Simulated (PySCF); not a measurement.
**H2S (hydrogen sulfide): CCSDT(Q)/SBKJC (core potential)**

What is the energy change on altering one bond length of H2S (hydrogen sulfide) at CCSDT(Q)/SBKJC (core potential)? 

Program for the calculation: PySCF 2.14.0.

8 further runs of the same task are left out: 8 set aside as unsound or not needed.

**What is known from experiment.**

For the gas, Raman spectroscopy puts the symmetric stretch ν₁ at 2602 cm⁻¹ at room temperature, in a natural fluid inclusion that also holds CH₄, CO₂ and N₂ [3]. Infrared absorption of H₂S diluted in SF₆ has its characteristic peak at 2625 cm⁻¹ [2]. The first is assigned to ν₁ but lies roughly 10 cm⁻¹ below the value of the isolated molecule, as expected for a dense gas mixture. The second is a maximum within the rotational structure, not a band origin, and does not separate the symmetric from the antisymmetric stretch.

In ice at 10 K, H₂S formed from SO₂ and H atoms absorbs at 2559 cm⁻¹ [1]. A small band at 1860 cm⁻¹ in the deuterium experiment is assigned to the D–S stretch of solid D₂S [1]. Both belong to molecules with neighbours, which lower the stretching frequency, so the gas values suit a free-molecule calculation better. Harmonic S–H frequencies should be expected roughly 4% above the measured fundamentals.

Photofragment excitation of jet-cooled H₂S in argon gives a single rovibronic line, 0₀₀–1₁₀ (upper–lower), at 71877.7 cm⁻¹, and a feature dominated by 1₁₀–0₀₀ at 71916.5 cm⁻¹ [4]. The rotationless band origin lies between them. These lines test energy differences between specific levels, not a vertical excitation energy.

Sources

[1] "Chemical pathways of SO2 with hydrogen atoms on interstellar ice analogues" (2024, arXiv:2411.09129)
[2] "Electrochemical and Infrared Absorption Spectroscopy Detection of SF6 Decomposition Products" (2017, doi:10.3390/s17112627)
[3] "Phase transitions in natural C-O-H-N-S fluid inclusions - implications for gas mixtures and the behavior of solid H2S at low temperatures" (2021, doi:10.1038/s41467-021-27269-6)
[4] "Rotational and nuclear-spin level dependent photodissociation dynamics of H2S" (2021, doi:10.1038/s41467-021-24782-6)

The runs below aren't set against these values.

### Step 1. The system as given

H2S: 3 atoms, total charge 0, spin state singlet. As SMILES, `S`. Geometry: relaxed at PBE0-D4/def2-TZVP.

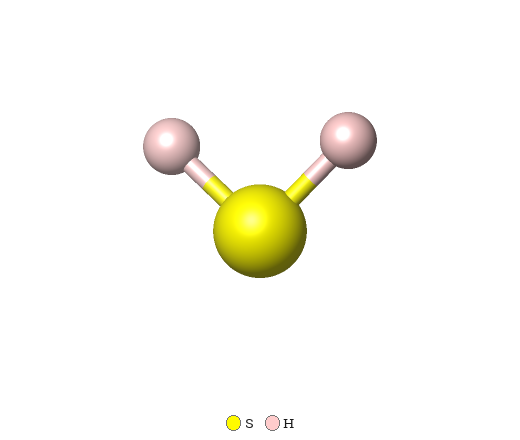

The structure, seen from a chosen angle (sulfur yellow, hydrogen pink).

### Step 2. A single-point energy at CCSDT(Q)/SBKJC (core potential)

geometry.xyz

```xyz
3
H2S
S      0.495500    -0.280600     0.243900
H      0.097900     0.997700     0.162400
H     -0.593400    -0.717100    -0.406300
```

calc.py

```python
from pyscf import gto, cc

molecule = gto.M(
    atom='geometry.xyz',
    ecp={'S': 'sbkjc'},
    verbose=3,
    max_memory=1860,
    basis='sbkjc',
)

hf = molecule.RHF()
hf.conv_tol = 1e-10
hf.kernel()
if not hf.converged:
    hf = hf.newton().run(hf.mo_coeff, hf.mo_occ)

mycc = cc.CCSDT(hf)
mycc.kernel()
e_bracket, e_q = mycc.ccsdt_q()
e_final = mycc.e_tot + e_q
print('E(%s) = %.9f' % ('CCSDT(Q)', e_final))
```

Run with:

```bash
$ OMP_NUM_THREADS=1 python calc.py
```

Standard output:

```text
converged SCF energy = -11.0506729177533
_make_eris_incore_RCCSDT

WARN: A large `blksize` is being used, which may cause large memory consumption
      for storing contraction intermediates. If memory is sufficient, consider using
      `pyscf.cc.rccsdt_highm.RCCSDT` instead.

WARN: A large `blksize_oovv` is being used, which may cause large memory consumption
      for storing contraction intermediates. If memory is sufficient, consider using
      `pyscf.cc.rccsdt_highm.RCCSDT` instead.

WARN: A large `blksize_oooo` is being used, which may cause large memory consumption
      for storing contraction intermediates. If memory is sufficient, consider using
      `pyscf.cc.rccsdt_highm.RCCSDT` instead.

RCCSDT converged
E(RCCSDT) = -11.11488121989359   E_corr = -0.0642083021403068
E_corr(same-spin) = -0.0052473227691475
E_corr(oppo-spin) = -0.0589609793711593
_make_eris_incore_RCCSDT
E(CCSDT(Q)) = -11.114903737
```

Run time: 1.2 s. Hardware: 1 thread of Arm Neoverse V1, shared host; peak memory 0.12 GiB.

### Step 3. The distorted shape, same level

calc.py

```python
from pyscf import gto, cc

system = gto.M(
    atom='S 1.039950 -0.062350 0.569000; H 0.642350 1.215950 0.487500; H -0.593400 -0.717100 -0.406300',
    max_memory=1860,
    basis='sbkjc',
    ecp={'S': 'sbkjc'},
    verbose=3,
    spin=0,
)

myscf = system.RHF()
myscf.conv_tol = 1e-10
myscf.kernel()
if not myscf.converged:
    myscf = myscf.newton().run(myscf.mo_coeff, myscf.mo_occ)

mycc = cc.CCSDT(myscf)
mycc.kernel()
e_bracket, e_q = mycc.ccsdt_q()
e_tot = mycc.e_tot + e_q
print('E = %.10f Eh' % e_tot)
```

Run with:

```bash
$ OMP_NUM_THREADS=1 python calc.py
```

Standard output:

```text
converged SCF energy = -10.9696245790343
_make_eris_incore_RCCSDT

WARN: A large `blksize` is being used, which may cause large memory consumption
      for storing contraction intermediates. If memory is sufficient, consider using
      `pyscf.cc.rccsdt_highm.RCCSDT` instead.

WARN: A large `blksize_oovv` is being used, which may cause large memory consumption
      for storing contraction intermediates. If memory is sufficient, consider using
      `pyscf.cc.rccsdt_highm.RCCSDT` instead.

WARN: A large `blksize_oooo` is being used, which may cause large memory consumption
      for storing contraction intermediates. If memory is sufficient, consider using
      `pyscf.cc.rccsdt_highm.RCCSDT` instead.

RCCSDT converged
E(RCCSDT) = -11.06131058047013   E_corr = -0.09168600143581172
E_corr(same-spin) = -0.00556617093186493
E_corr(oppo-spin) = -0.0861198305039468
_make_eris_incore_RCCSDT
E = -11.0614434079 Eh
```

It took 0.99 s on 1 thread of Arm Neoverse V1, shared host; peak memory 0.12 GiB.

### Step 4. Outcome

Level: CCSDT(Q)/SBKJC (core potential).

| quantity | value |
| --- | --- |
| first shape: total energy | -11.11490 Eh |
| first shape: dipole moment (Hartree–Fock density) | 2.06 D |
| first shape: HOMO energy (Hartree–Fock orbitals) | -10.60 eV |
| first shape: LUMO energy (Hartree–Fock orbitals) | 4.90 eV |
| first shape: HOMO–LUMO gap (Hartree–Fock orbitals) | 15.49 eV |
| first shape: correlation energy | -64.2 mEh |
| first shape: T1 diagnostic | 0.006 |
| distorted shape: total energy | -11.06144 Eh |
| distorted shape: dipole moment (Hartree–Fock density) | 1.83 D |
| distorted shape: HOMO energy (Hartree–Fock orbitals) | -10.65 eV |
| distorted shape: LUMO energy (Hartree–Fock orbitals) | 0.53 eV |
| distorted shape: HOMO–LUMO gap (Hartree–Fock orbitals) | 11.18 eV |
| distorted shape: correlation energy | -91.8 mEh |
| distorted shape: T1 diagnostic | 0.014 |
| energy change with the S1–H3 bond stretched from 1.341 to 2.012 Å | 1.455 eV |

In words: With the S1–H3 bond stretched from 1.341 to 2.012 Å the energy rises by 1.45 eV (34 kcal/mol). The first shape isn't relaxed at this level, so the change isn't measured from a minimum. Mulliken charges (first shape) of the mean-field density run from -0.07 on S1 to +0.03 on H2; they depend strongly on the basis. Mulliken charges (distorted shape) of the mean-field density run from -0.13 on S1 to +0.10 on H3.
